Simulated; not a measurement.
Single-point calculation, with input and output: LiB₁₂N₁₂ (part 1 of 2)

The run: single-point calculation of LiB₁₂N₁₂ (slab, 25 atoms in the cell). Method and program: DFT PBE+D3(BJ), scalar-relativistic, plane waves, PAW, spin-polarised.

The structure derives from an entry of the Crystallography Open Database. It belongs to a series of runs on one base structure; here: Li lifted by +2.00 A from its best place.

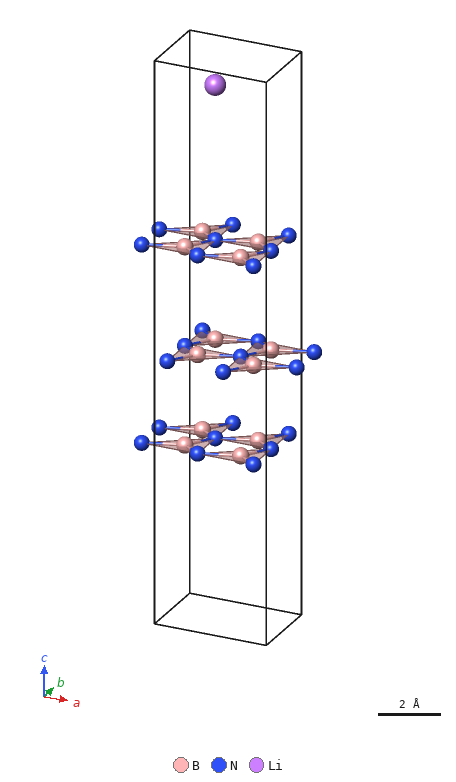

Figure 1. The structure (polyhedral view of the cell of the calculation, with the vacuum cut short, seen slightly off an axis; polyhedra are completed across the faces of the cell). An atom can appear more than once, as a periodic image.

**The input**
```yaml
crystal:
  lattice:
    - [5.0128761841, 0.0, 0.0]
    - [-2.5064380921, 4.3412781215, 0.0]
    - [0.0, 0.0, 25.6168481391]
  atoms:
    - { symbol: B, position: [0.1666666667, 0.3333333333, 0.3318128738] }
    - { symbol: B, position: [0.1666666667, 0.8333333333, 0.3318128738] }
    - { symbol: B, position: [0.6666666667, 0.3333333333, 0.3318128738] }
    - { symbol: B, position: [0.6666666667, 0.8333333333, 0.3318128738] }
    - { symbol: "N", position: [0.3333333333, 0.1666666667, 0.3318128738] }
    - { symbol: "N", position: [0.3333333333, 0.6666666667, 0.3318128738] }
    - { symbol: "N", position: [0.8333333333, 0.1666666667, 0.3318128738] }
    - { symbol: "N", position: [0.8333333333, 0.6666666667, 0.3318128738] }
    - { symbol: B, position: [0.3333333333, 0.1666666667, 0.4609631913] }
    - { symbol: B, position: [0.3333333333, 0.6666666667, 0.4609631913] }
    - { symbol: B, position: [0.8333333333, 0.1666666667, 0.4609631913] }
    - { symbol: B, position: [0.8333333333, 0.6666666667, 0.4609631913] }
    - { symbol: "N", position: [0.1666666667, 0.3333333333, 0.4609631913] }
    - { symbol: "N", position: [0.1666666667, 0.8333333333, 0.4609631913] }
    - { symbol: "N", position: [0.6666666667, 0.3333333333, 0.4609631913] }
    - { symbol: "N", position: [0.6666666667, 0.8333333333, 0.4609631913] }
    - { symbol: B, position: [0.1666666667, 0.3333333333, 0.5901135088] }
    - { symbol: B, position: [0.1666666667, 0.8333333333, 0.5901135088] }
    - { symbol: B, position: [0.6666666667, 0.3333333333, 0.5901135088] }
    - { symbol: B, position: [0.6666666667, 0.8333333333, 0.5901135088] }
    - { symbol: "N", position: [0.3333333333, 0.1666666667, 0.5901135088] }
    - { symbol: "N", position: [0.3333333333, 0.6666666667, 0.5901135088] }
    - { symbol: "N", position: [0.8333333333, 0.1666666667, 0.5901135088] }
    - { symbol: "N", position: [0.8333333333, 0.6666666667, 0.5901135088] }
    - { symbol: Li, position: [0.3333333333, 0.6666666667, 0.7922182748], spin: 1.0 }
basis:
  ecutwfc: 420
kpoints:
  mp_grid: { grid: [6, 6, 1] }
hamiltonian:
  xc: pbe
  dispersion: d3bj
scf:
  occupations: { method: gaussian, width: 0.05 }
output:
  forces: true
  stress: true
  eigenvalues: true
  populations: true
  write_density: true
  write_potential: true
  elf: true
  volumetric_format: npy
magnetization:
  spin_polarized: true
efield:
  axis: 3
  dipole_correction: true
  ramp_width: 0.04
```

Launched with:
```bash
dft run input.yaml --threads 4 --pin off --max-ram 10240MiB --backend cpu --events-out ev --progress --plain --runs-dir out
```

**Log**
```
Engine: dft, aarch64-unknown-linux-gnu
Pseudopotentials: kind: paw
Pseudopotential: B, paw, valence charge 3, recommended cutoff 420 eV (normal), B.paw
Pseudopotential: N, paw, valence charge 5, recommended cutoff 420 eV (normal), N.paw
Pseudopotential: Li, paw, valence charge 3, recommended cutoff 420 eV (normal), Li.paw
Functional definition: PBE
  parameter kappa = 0.804
  parameter beta = 0.06672455060314922
  exchange = pbe_x(kappa = kappa, mu = beta*pi^2/3)
  correlation = pbe_c(beta = beta)
Crystal: 25 atoms, lattice volume = 557.481 Å³
Basis set: ecut = 420 eV, 10999 PW (Γ), exchange–correlation on 72×72×360 points (8 copies of the dense FFT grid, shifted against one another)
Bands: 75, of which v1, the nominal top of the filled ones, is band 50 counted from 1 (49 counted from 0)
Symmetry: 6 space group operations
k-points: 7 of 36 (time reversal used)
Non-local potential: B, projectors of the file, l = 0: 2, l = 1: 2, l = 2: 1
Non-local potential: N, projectors of the file, l = 0: 2, l = 1: 2, l = 2: 1
Non-local potential: Li, projectors of the file, l = 0: 3, l = 1: 2, l = 2: 1
PAW form: soft (Blöchl's): semilocal exchange-correlation on the pseudo side does not see the compensation charge
PAW one-centre angular grid: B, 110 points (default); XC on 64 Gauss nodes
PAW one-centre angular grid: N, 110 points (default); XC on 64 Gauss nodes
PAW one-centre angular grid: Li, 110 points (default); XC on 64 Gauss nodes
Starting moments: Σ|m| = 1 μB on 1 of 25 sites
Initial wavefunctions: pseudopotential atomic-orbital guess
Functional: x = pbe(κ = 0.804, μ = 0.2195149727645171), c = pbe(β = 0.06672455060314922)
SCF iter   1: F=—  HF=-6737.170984 eV  |F-HF|=—  |Δ(HF+E_count)|=         —  Δρ=5.50e-2 (↑5.50e-2 ↓5.45e-2)  dr2=8.06e1  dr2_m=1.78e0  M=0.000 μB ∫|m|=0.022 μB  β_m=0.30  ethr=3.10e-3  p=-0.000 e·Å  D=-2.63e-8 V/Å  ΔV_dip=0.00 eV  dr2_dipole=1.17e1  V_vac-E_F(+/−)=5.01/5.01 eV  ⟨swp⟩=9.9  Hψ=6187  notcnv=0  defer=66
efield: sawtooth ramp at fractional position 0.0420 (placed from the atoms, in the widest stretch of the axis that holds none; the zero of the levels goes with the place), width 0.0400; the density the first Hamiltonian is built on has a dipole p = -0.000 e·Å; the dipole correction subtracts the counter field D = -2.63e-8 V/Å, which shifts the + side's vacuum level by +0.00 eV against the − side's; the planar-averaged density in the ramp window peaks in size at 2.5e-7 e/Å³
preconditioner: auto → LDOS  [metal: Δε(μ)=0.033 eV  Ē_g=13.938 eV  σ=0.050 eV  W_gap=0.36  n_scr=82 (ndim 8)  ℏωp=13.4 eV  f_vac=0.510  D(μ)=10.74/eV (n_scr^D=68)]
spin=Collinear: LDOS preconditioning applied to the charge; magnetization (m = ρ↑ − ρ↓) channel mixes plain (no charge-response kernel on spin).
SCF iter   2: F=—  HF=-6724.518307 eV  |F-HF|=—  |Δ(HF+E_count)|=    1.27e1  Δρ=2.94e-2 (↑2.87e-2 ↓2.94e-2)  dr2=1.43e2  dr2_m=8.71e-1  M=0.294 μB ∫|m|=0.299 μB  β_m=0.30  ethr=3.10e-3  p=1.225 e·Å  D=3.98e-1 V/Å  ΔV_dip=-10.19 eV  dr2_dipole=1.56e2  V_vac-E_F(+/−)=-0.48/9.71 eV  ⟨swp⟩=12.2  Hψ=7281  notcnv=0  defer=249  κ⁻¹=1.0e0(r=1)
SCF iter   3: F=—  HF=-6721.325353 eV  |F-HF|=—  |Δ(HF+E_count)|=    3.19e0  Δρ=2.95e-2 (↑2.95e-2 ↓2.95e-2)  dr2=1.87e1  dr2_m=4.39e-1  M=0.056 μB ∫|m|=0.059 μB  β_m=0.30  ethr=3.10e-3  p=0.279 e·Å  D=9.07e-2 V/Å  ΔV_dip=-2.32 eV  dr2_dipole=4.46e-2  V_vac-E_F(+/−)=2.73/5.05 eV  ⟨swp⟩=5.8  Hψ=2450  notcnv=0  defer=253  κ⁻¹=5.0e-3(r=2)
SCF iter   4: F=—  HF=-6715.235193 eV  |F-HF|=—  |Δ(HF+E_count)|=    6.09e0  Δρ=1.14e-2 (↑1.14e-2 ↓1.14e-2)  dr2=1.23e0  dr2_m=2.19e-1  M=0.056 μB ∫|m|=0.063 μB  β_m=0.30  ethr=3.10e-3  p=0.295 e·Å  D=9.58e-2 V/Å  ΔV_dip=-2.45 eV  dr2_dipole=4.20e-2  V_vac-E_F(+/−)=2.13/4.56 eV  ⟨swp⟩=4.6  Hψ=2297  notcnv=0  defer=265  κ⁻¹=1.3e-3(r=3)
SCF iter   5: F=—  HF=-6715.210755 eV  |F-HF|=—  |Δ(HF+E_count)|=   2.44e-2  Δρ=7.85e-3 (↑7.85e-3 ↓7.82e-3)  dr2=4.45e-1  dr2_m=1.09e-1  M=0.056 μB ∫|m|=0.057 μB  β_m=0.30  ethr=1.25e-3  p=0.119 e·Å  D=3.85e-2 V/Å  ΔV_dip=-0.99 eV  dr2_dipole=1.04e-3  V_vac-E_F(+/−)=2.36/3.34 eV  ⟨swp⟩=5.0  Hψ=1719  notcnv=0  defer=257  κ⁻¹=3.6e-4(r=4)
SCF iter   6: F=—  HF=-6715.344291 eV  |F-HF|=—  |Δ(HF+E_count)|=   1.34e-1  Δρ=4.37e-3 (↑4.37e-3 ↓4.34e-3)  dr2=9.21e-2  dr2_m=5.47e-2  M=0.055 μB ∫|m|=0.058 μB  β_m=0.30  ethr=4.49e-4  p=0.006 e·Å  D=2.04e-3 V/Å  ΔV_dip=-0.05 eV  dr2_dipole=1.75e-3  V_vac-E_F(+/−)=2.72/2.76 eV  ⟨swp⟩=4.9  Hψ=1829  notcnv=0  defer=260  κ⁻¹=3.9e-5(r=5)
SCF iter   7: F=—  HF=-6715.427798 eV  |F-HF|=—  |Δ(HF+E_count)|=   8.35e-2  Δρ=2.40e-3 (↑2.40e-3 ↓2.37e-3)  dr2=7.97e-3  dr2_m=2.74e-2  M=0.055 μB ∫|m|=0.055 μB  β_m=0.30  ethr=9.30e-5  p=-0.014 e·Å  D=-4.56e-3 V/Å  ΔV_dip=0.12 eV  dr2_dipole=6.88e-4  V_vac-E_F(+/−)=3.04/2.92 eV  ⟨swp⟩=3.7  Hψ=1419  notcnv=0  defer=254  κ⁻¹=1.5e-6(r=6)
SCF iter   8: F=—  HF=-6715.439133 eV  |F-HF|=—  |Δ(HF+E_count)|=   1.13e-2  Δρ=1.66e-3 (↑1.66e-3 ↓1.64e-3)  dr2=2.35e-3  dr2_m=1.37e-2  M=0.054 μB ∫|m|=0.054 μB  β_m=0.52  ethr=8.05e-6  p=-0.019 e·Å  D=-6.11e-3 V/Å  ΔV_dip=0.16 eV  dr2_dipole=9.77e-4  V_vac-E_F(+/−)=3.12/2.96 eV  ⟨swp⟩=2.7  Hψ=1782  notcnv=0  defer=254
Mixer restart at iter 8: flushing history
spin-set hold released at iteration 8 (site moments contracting): the magnetisation degrees of freedom join the quasi-Newton model from the next iteration; the mixer history was flushed
SCF iter   9: F=—  HF=-6715.442712 eV  |F-HF|=—  |Δ(HF+E_count)|=   3.58e-3  Δρ=8.17e-4 (↑8.17e-4 ↓8.04e-4)  dr2=9.79e-4  dr2_m=3.25e-3  M=0.051 μB ∫|m|=0.051 μB  β_m=0.51  ethr=2.37e-6  p=0.002 e·Å  D=5.20e-4 V/Å  ΔV_dip=-0.01 eV  dr2_dipole=4.33e-5  V_vac-E_F(+/−)=3.13/3.15 eV  ⟨swp⟩=2.6  Hψ=1551  notcnv=0  defer=256
density mixer auto → msr1: gapped (density of states about μ 0.12 of a free-electron gas's, 82 screened modes)
SCF iter  10: F=—  HF=-6715.446239 eV  |F-HF|=—  |Δ(HF+E_count)|=   3.53e-3  Δρ=1.61e-4 (↑1.59e-4 ↓1.61e-4)  dr2=9.06e-4  dr2_m=9.36e-5  M=0.045 μB ∫|m|=0.045 μB  β_m=0.52  ethr=9.89e-7  p=-0.001 e·Å  D=-4.21e-4 V/Å  ΔV_dip=0.01 eV  dr2_dipole=1.89e-4  V_vac-E_F(+/−)=3.17/3.16 eV  ⟨swp⟩=3.8  Hψ=1830  notcnv=0  defer=249
SCF iter  11: F=—  HF=-6715.446659 eV  |F-HF|=—  |Δ(HF+E_count)|=   4.21e-4  Δρ=1.49e-4 (↑1.46e-4 ↓1.49e-4)  dr2=1.47e-4  dr2_m=1.03e-4  M=0.043 μB ∫|m|=0.043 μB  β_m=0.61  ethr=9.15e-7  p=0.015 e·Å  D=4.94e-3 V/Å  ΔV_dip=-0.13 eV  dr2_dipole=7.84e-5  V_vac-E_F(+/−)=3.18/3.30 eV  ⟨swp⟩=2.6  Hψ=1753  notcnv=0  defer=251
SCF iter  12: F=—  HF=-6715.446941 eV  |F-HF|=—  |Δ(HF+E_count)|=   2.81e-4  Δρ=4.73e-5 (↑4.60e-5 ↓4.73e-5)  dr2=3.24e-5  dr2_m=9.55e-6  M=0.042 μB ∫|m|=0.042 μB  β_m=0.68  ethr=1.48e-7  p=0.011 e·Å  D=3.46e-3 V/Å  ΔV_dip=-0.09 eV  dr2_dipole=1.33e-5  V_vac-E_F(+/−)=3.19/3.28 eV  ⟨swp⟩=2.4  Hψ=1598  notcnv=0  defer=249
SCF iter  13: F=—  HF=-6715.446845 eV  |F-HF|=—  |Δ(HF+E_count)|=   9.53e-5  Δρ=1.23e-5 (↑1.23e-5 ↓1.23e-5)  dr2=1.61e-5  dr2_m=1.78e-7  M=0.041 μB ∫|m|=0.041 μB  β_m=0.60  ethr=3.27e-8  p=0.008 e·Å  D=2.72e-3 V/Å  ΔV_dip=-0.07 eV  dr2_dipole=1.47e-6  V_vac-E_F(+/−)=3.20/3.27 eV  ⟨swp⟩=2.6  Hψ=1549  notcnv=0  defer=249
SCF iter  14: F=—  HF=-6715.446848 eV  |F-HF|=—  |Δ(HF+E_count)|=   3.04e-6  Δρ=3.31e-6 (↑3.31e-6 ↓3.13e-6)  dr2=9.50e-7  dr2_m=1.40e-8  M=0.040 μB ∫|m|=0.040 μB  β_m=0.80  ethr=1.62e-8  p=0.007 e·Å  D=2.43e-3 V/Å  ΔV_dip=-0.06 eV  dr2_dipole=2.21e-7  V_vac-E_F(+/−)=3.20/3.26 eV  ⟨swp⟩=2.4  Hψ=1232  notcnv=0  defer=249
SCF iter  15: F=—  HF=-6715.446849 eV  |F-HF|=—  |Δ(HF+E_count)|=   1.11e-6  Δρ=2.52e-6 (↑2.48e-6 ↓2.52e-6)  dr2=2.26e-7  dr2_m=2.61e-9  M=0.040 μB ∫|m|=0.040 μB  β_m=0.64  ethr=9.59e-10  p=0.007 e·Å  D=2.29e-3 V/Å  ΔV_dip=-0.06 eV  dr2_dipole=4.00e-9  V_vac-E_F(+/−)=3.20/3.26 eV  ⟨swp⟩=2.7  Hψ=1289  notcnv=0  defer=249
iter 16 did not close the SCF: its close was put off for a magnetic moment that had not settled (scf_convergence_deferred on its scf_iter line)
SCF iter  16: F=-6715.446849 eV  HF=-6715.446849 eV  |F-HF|=4.79e-8  |Δ(HF+E_count)|=   2.14e-8  Δρ=8.53e-7 (↑7.98e-7 ↓8.53e-7)  dr2=1.60e-8  dr2_m=2.06e-9  M=0.040 μB ∫|m|=0.040 μB  β_m=0.78  ethr=1.01e-10  p=0.007 e·Å  D=2.26e-3 V/Å  ΔV_dip=-0.06 eV  dr2_dipole=3.13e-14  V_vac-E_F(+/−)=3.20/3.26 eV  ⟨swp⟩=33.9  Hψ=12999  notcnv=0
iter 17 did not close the SCF: its close was put off for a magnetic moment that had not settled (scf_convergence_deferred on its scf_iter line)
SCF iter  17: F=-6715.446850 eV  HF=-6715.446849 eV  |F-HF|=6.50e-9  |Δ(HF+E_count)|=   7.44e-8  Δρ=5.88e-7 (↑5.88e-7 ↓5.74e-7)  dr2=6.24e-9  dr2_m=7.14e-10  M=0.039 μB ∫|m|=0.039 μB  β_m=0.67  ethr=1.61e-11  p=0.007 e·Å  D=2.26e-3 V/Å  ΔV_dip=-0.06 eV  dr2_dipole=1.32e-10  V_vac-E_F(+/−)=3.20/3.26 eV  ⟨swp⟩=7.0  Hψ=5856  notcnv=0
iter 18 did not close the SCF: its close was put off for a magnetic moment that had not settled (scf_convergence_deferred on its scf_iter line)
SCF iter  18: F=-6715.446850 eV  HF=-6715.446850 eV  |F-HF|=5.32e-9  |Δ(HF+E_count)|=   1.13e-8  Δρ=3.42e-7 (↑3.42e-7 ↓3.32e-7)  dr2=1.03e-9  dr2_m=4.41e-10  M=0.039 μB ∫|m|=0.039 μB  β_m=0.67  ethr=6.30e-12  p=0.007 e·Å  D=2.26e-3 V/Å  ΔV_dip=-0.06 eV  dr2_dipole=3.68e-11  V_vac-E_F(+/−)=3.20/3.26 eV  ⟨swp⟩=6.1  Hψ=5741  notcnv=0
iter 19 did not close the SCF: its close was put off for a magnetic moment that had not settled (scf_convergence_deferred on its scf_iter line)
SCF iter  19: F=-6715.446850 eV  HF=-6715.446850 eV  |F-HF|=2.70e-9  |Δ(HF+E_count)|=   9.03e-9  Δρ=2.25e-7 (↑2.25e-7 ↓2.09e-7)  dr2=1.05e-10  dr2_m=2.35e-10  M=0.039 μB ∫|m|=0.039 μB  β_m=0.84  ethr=1.04e-12  p=0.007 e·Å  D=2.26e-3 V/Å  ΔV_dip=-0.06 eV  dr2_dipole=6.37e-12  V_vac-E_F(+/−)=3.20/3.26 eV  ⟨swp⟩=6.1  Hψ=5282  notcnv=0
iter 20 did not close the SCF: its close was put off for a magnetic moment that had not settled (scf_convergence_deferred on its scf_iter line)
SCF iter  20: F=-6715.446850 eV  HF=-6715.446850 eV  |F-HF|=1.04e-9  |Δ(HF+E_count)|=   5.28e-9  Δρ=1.59e-7 (↑1.59e-7 ↓1.47e-7)  dr2=1.79e-10  dr2_m=1.12e-10  M=0.039 μB ∫|m|=0.039 μB  β_m=0.90  ethr=1.00e-12  p=0.007 e·Å  D=2.26e-3 V/Å  ΔV_dip=-0.06 eV  dr2_dipole=5.84e-11  V_vac-E_F(+/−)=3.20/3.26 eV  ⟨swp⟩=6.0  Hψ=5112  notcnv=0
SCF iter  21: F=-6715.446850 eV  HF=-6715.446850 eV  |F-HF|=2.05e-10  |Δ(HF+E_count)|=   3.65e-9  Δρ=6.49e-8 (↑6.49e-8 ↓6.41e-8)  dr2=2.26e-11  dr2_m=1.90e-11  M=0.039 μB ∫|m|=0.039 μB  ethr=1.00e-12  p=0.007 e·Å  D=2.26e-3 V/Å  ΔV_dip=-0.06 eV  dr2_dipole=7.58e-12  V_vac-E_F(+/−)=3.20/3.26 eV  ⟨swp⟩=6.0  Hψ=5029  notcnv=0
SCF 1 converged in 21 iterations: F = -6715.446850 eV  dr2 = 2.26e-11
  greatest PAW one-centre occupation: 1.000 electrons in one spin orbital (limit 2), on the Li atom at site 24 (counted from 0), in its partial waves of l = 0
```

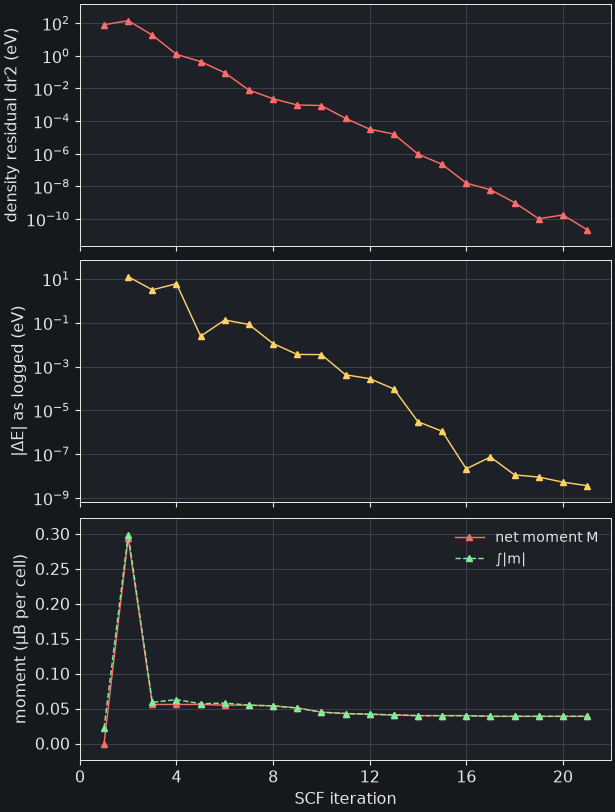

Figure 2. Convergence of the self-consistent field: density residual dr2, size of the energy change and magnetic moment against the SCF iteration. The residual falls almost steadily, with no more than small rises. The net moment starts and ends at 0.0 μB per cell, and ∫|m| falls to zero.

Run time: the PBE+D3(BJ) single point behind this (25 atoms in its input) took 50 s on 4 threads of Arm Neoverse V1, with a peak memory of 1.4 GiB. The host was shared with other jobs. The program was a development build.
